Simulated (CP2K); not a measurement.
**C3H3N (acrylonitrile): r2SCAN/TZV2P-MOLOPT-SCAN-GTH (core potential)**

Aim: the energy change on altering one bond length of C3H3N (acrylonitrile) at r2SCAN/TZV2P-MOLOPT-SCAN-GTH (core potential), from 2 runs. 

Program for the calculation: CP2K 2026.2.

1 further run of the same task is left out (it didn't finish).

**Experimental background.**

From NIST CCCBDB, for the gas: dipole moment 3.87 D.

The runs below are set against these values where they give the same quantity.

## Step 1: The molecule

The species is C3H3N (7 atoms), meant as a singlet with charge 0. SMILES: `C=CC#N`. The coordinates come from a PBE0-D4/def2-TZVP relaxation.

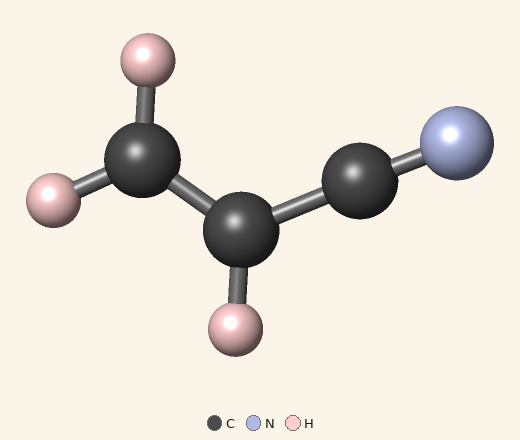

The structure, seen from a chosen angle (carbon dark grey, nitrogen light blue, hydrogen pink).

## Step 2: A single-point energy at r2SCAN/TZV2P-MOLOPT-SCAN-GTH (core potential)

Input file run.inp:

```
&GLOBAL
  PROJECT_NAME run
  RUN_TYPE ENERGY
  PRINT_LEVEL MEDIUM
&END

&FORCE_EVAL
  METHOD QUICKSTEP
  &DFT
    BASIS_SET_FILE_NAME BASIS_MOLOPT_UZH
    POTENTIAL_FILE_NAME POTENTIAL_UZH
    &QS
      METHOD GPW
      EPS_DEFAULT 1.0E-10
    &END
    &MGRID
      CUTOFF 550
      REL_CUTOFF 50
      NGRIDS 4
    &END
    &POISSON
      PERIODIC NONE
      POISSON_SOLVER MULTIPOLE
    &END
    &SCF
      SCF_GUESS ATOMIC
      EPS_SCF 1.0E-06
      MAX_SCF 30
      &OT
        MINIMIZER DIIS
        PRECONDITIONER FULL_ALL
      &END
      &OUTER_SCF
        EPS_SCF 1.0E-06
        MAX_SCF 10
      &END
    &END
    &XC
      &XC_FUNCTIONAL
        &MGGA_X_R2SCAN
        &END
        &MGGA_C_R2SCAN
        &END
      &END
    &END
    &PRINT
      &MOMENTS
        PERIODIC F
        REFERENCE COM
        MAX_MOMENT 1
      &END
      &MO_CUBES
        NLUMO 3
        NHOMO -1
        WRITE_CUBE F
      &END
      &HIRSHFELD OFF
      &END
    &END
  &END
  &SUBSYS
    &CELL
      ABC 9.4 11.4 8.9
      PERIODIC NONE
    &END
    &COORD
      UNIT bohr
      C     -1.0220395     1.5676223    -0.6624624
      C      0.7021844     0.1988370     0.5469056
      C      0.7810616    -2.4866528     0.4135288
      N      0.8789494    -4.6595922     0.3314202
      H     -2.4653934     0.6929437    -1.8203732
      H     -1.0213970     3.6082620    -0.5149693
      H      2.1466344     1.0785612     1.7059503
    &END
    &TOPOLOGY
      &CENTER_COORDINATES
      &END
    &END
    &KIND C
      BASIS_SET TZV2P-MOLOPT-SCAN-GTH-q4
      POTENTIAL GTH-SCAN-q4
    &END
    &KIND N
      BASIS_SET TZV2P-MOLOPT-SCAN-GTH-q5
      POTENTIAL GTH-SCAN-q5
    &END
    &KIND H
      BASIS_SET TZV2P-MOLOPT-SCAN-GTH-q1
      POTENTIAL GTH-SCAN-q1
    &END
  &END
&END
```

Started as:

```sh
$ OMP_NUM_THREADS=1 cp2k.psmp run.inp > run.out
```

Output (excerpt; [...] marks lines left out):

```text
CP2K| version string:                                       CP2K version 2026.2
[...]
 GLOBAL| Method name                                                        CP2K
[...]
 GLOBAL| Run type                                                         ENERGY
[...]
 DFT| Spin restricted Kohn-Sham (RKS) calculation                            RKS
 DFT| Multiplicity                                                             1
[...]
 DFT| Charge                                                                   0
[...]
 FUNCTIONAL| MGGA_X_R2SCAN:
[...]
 FUNCTIONAL| MGGA_C_R2SCAN:
[...]
 QS| Method:                                                                 GPW
[...]
 QS| Density cutoff [a.u.]:                                                275.0
[...]
 QS| Relative density cutoff [a.u.]:                                        25.0
[...]
                             - Atoms:                                          7
[...]
                             - Spherical basis functions:                    158
[...]
 Number of electrons:                                                         20
[...]
     1 OT DIIS     0.15E+00    2.6     0.17277838       -26.5571044642 -2.66E+01
[...]
    26 OT DIIS     0.15E+00    3.1     0.00000055       -28.7031144163 -4.21E-11
  *** SCF run converged in    26 steps ***
[...]
  Overlap energy of the core charge distribution:               0.00000853966148
  Self energy of the core charge distribution:                -69.40086842983034
  Core Hamiltonian energy:                                     20.99532668472936
  Hartree energy:                                              28.36421986868522
  Exchange-correlation energy:                                 -8.66180107953952
  Total energy:                                               -28.70311441629379
[...]
                     Mulliken Population Analysis
 #  Atom  Element  Kind  Atomic population                           Net charge
       1     C        1          3.939050                              0.060950
       2     C        1          4.076227                             -0.076227
       3     C        1          4.042190                             -0.042190
       4     N        2          5.117082                             -0.117082
       5     H        3          0.938533                              0.061467
       6     H        3          0.938996                              0.061004
       7     H        3          0.947922                              0.052078
 # Total charge                             20.000000                  0.000000
[...]
  Dipole moment [Debye]
    X= -0.4806868E+00 Y=  0.4017422E+01 Z= -0.7455125E-01  Total=      4.0467638
[...]
 WARNING : did not converge in ot_eigensolver
 number of iterations          299  exceeded maximum
 current gradient / target gradient   2.5712586650380662E-004  /    1.0000000000000001E-005
[...]
 HOMO - LUMO gap [eV] :    5.028958
 ENERGY| Total FORCE_EVAL ( QS ) energy [hartree]            -28.703114416293793
[...]
```

Wall time 83 s (1 thread of Arm Neoverse V1, shared host); peak memory 1.2 GiB.

## Step 3: The distorted shape

Input file job.inp:

```
&GLOBAL
 PROJECT_NAME job
 RUN_TYPE ENERGY
 PRINT_LEVEL MEDIUM
&END GLOBAL

&FORCE_EVAL
 METHOD Quickstep
 &DFT
  BASIS_SET_FILE_NAME BASIS_MOLOPT_UZH
  POTENTIAL_FILE_NAME POTENTIAL_UZH
  &QS
   METHOD GPW
   EPS_DEFAULT 1.0E-10
  &END QS
  # plane-wave cutoff in Ry
  &MGRID
   CUTOFF 550
   REL_CUTOFF 50
   NGRIDS 4
  &END MGRID
  # cluster boundary conditions
  &POISSON
   PERIODIC NONE
   POISSON_SOLVER MULTIPOLE
  &END POISSON
  &SCF
   SCF_GUESS ATOMIC
   EPS_SCF 1.0E-06
   MAX_SCF 40
   &OT
    MINIMIZER CG
    PRECONDITIONER FULL_SINGLE_INVERSE
   &END OT
   &OUTER_SCF
    EPS_SCF 1.0E-06
    MAX_SCF 10
   &END OUTER_SCF
  &END SCF
  &XC
   &XC_FUNCTIONAL
    &MGGA_X_R2SCAN
    &END MGGA_X_R2SCAN
    &MGGA_C_R2SCAN
    &END MGGA_C_R2SCAN
   &END XC_FUNCTIONAL
  &END XC
  # extra output
  &PRINT
   &MOMENTS
    PERIODIC F
    REFERENCE COM
    MAX_MOMENT 1
   &END MOMENTS
   &MO_CUBES
    NLUMO 3
    NHOMO -1
    WRITE_CUBE F
   &END MO_CUBES
   &HIRSHFELD OFF
   &END HIRSHFELD
  &END PRINT
 &END DFT
 # structure
 &SUBSYS
  # box in angstrom
  &CELL
   ABC 9.7 11.6 9.1
   PERIODIC NONE
  &END CELL
  &COORD
   UNIT bohr
   C     -1.5392594     1.9782201    -1.0252388
   C      0.7021844     0.1988370     0.5469056
   C      0.7810616    -2.4866528     0.4135288
   N      0.8789494    -4.6595922     0.3314202
   H     -2.9826133     1.1035415    -2.1831496
   H     -1.5386169     4.0188598    -0.8777457
   H      2.1466344     1.0785612     1.7059503
  &END COORD
  &TOPOLOGY
   &CENTER_COORDINATES
   &END CENTER_COORDINATES
  &END TOPOLOGY
  &KIND C
   BASIS_SET TZV2P-MOLOPT-SCAN-GTH-q4
   POTENTIAL GTH-SCAN-q4
  &END KIND
  &KIND N
   BASIS_SET TZV2P-MOLOPT-SCAN-GTH-q5
   POTENTIAL GTH-SCAN-q5
  &END KIND
  &KIND H
   BASIS_SET TZV2P-MOLOPT-SCAN-GTH-q1
   POTENTIAL GTH-SCAN-q1
  &END KIND
 &END SUBSYS
&END FORCE_EVAL
```

Started as:

```sh
$ OMP_NUM_THREADS=1 cp2k.psmp -i job.inp -o job.out
```

Output (excerpt; [...] marks lines left out):

```text
CP2K| version string:                                       CP2K version 2026.2
[...]
 GLOBAL| Method name                                                        CP2K
[...]
 GLOBAL| Run type                                                         ENERGY
[...]
 DFT| Spin restricted Kohn-Sham (RKS) calculation                            RKS
 DFT| Multiplicity                                                             1
[...]
 DFT| Charge                                                                   0
[...]
 FUNCTIONAL| MGGA_X_R2SCAN:
[...]
 FUNCTIONAL| MGGA_C_R2SCAN:
[...]
 QS| Method:                                                                 GPW
[...]
 QS| Density cutoff [a.u.]:                                                275.0
[...]
 QS| Relative density cutoff [a.u.]:                                        25.0
[...]
                             - Atoms:                                          7
[...]
                             - Spherical basis functions:                    158
[...]
 Number of electrons:                                                         20
[...]
     1 OT CG       0.80E-01    3.3     0.13906267       -26.6768590385 -2.67E+01
[...]
    23 OT CG       0.11E+00    4.1     0.00000063       -28.6157382054 -1.14E-10
  *** SCF run converged in    23 steps ***
[...]
  Overlap energy of the core charge distribution:               0.00000780758722
  Self energy of the core charge distribution:                -69.40086842983034
  Core Hamiltonian energy:                                     20.44092679780111
  Hartree energy:                                              28.82010433410888
  Exchange-correlation energy:                                 -8.47590871506774
  Total energy:                                               -28.61573820540087
[...]
  Dipole moment [Debye]
    X= -0.6800253E+00 Y=  0.4048301E+01 Z= -0.2240847E+00  Total=      4.1111303
[...]
 HOMO - LUMO gap [eV] :    2.705803
 ENERGY| Total FORCE_EVAL ( QS ) energy [hartree]            -28.615738205400866
[...]
```

It took 2.4 min on 1 thread of Arm Neoverse V1, shared host; peak memory 1.4 GiB.

## Step 4: Results

At r2SCAN/TZV2P-MOLOPT-SCAN-GTH (core potential):

| quantity | value |
| --- | --- |
| first shape: total energy | -28.70311 Eh |
| first shape: dipole moment | 4.05 D |
| first shape: HOMO energy | -7.55 eV |
| first shape: LUMO energy | -2.52 eV |
| first shape: HOMO–LUMO gap | 5.03 eV |
| distorted shape: total energy | -28.61574 Eh |
| distorted shape: dipole moment | 4.11 D |
| distorted shape: HOMO energy | -6.67 eV |
| distorted shape: LUMO energy | -3.96 eV |
| distorted shape: HOMO–LUMO gap | 2.71 eV |
| energy change with the C1–C2 bond stretched from 1.329 to 1.728 Å | 2.378 eV |

With the C1–C2 bond stretched from 1.329 to 1.728 Å the energy rises by 2.38 eV (55 kcal/mol). The first shape isn't relaxed at this level, so the change isn't measured from a minimum. Experiment gives 3.87 D for the dipole moment (NIST CCCBDB), so the computed value is 0.18 D (5 %) too high.
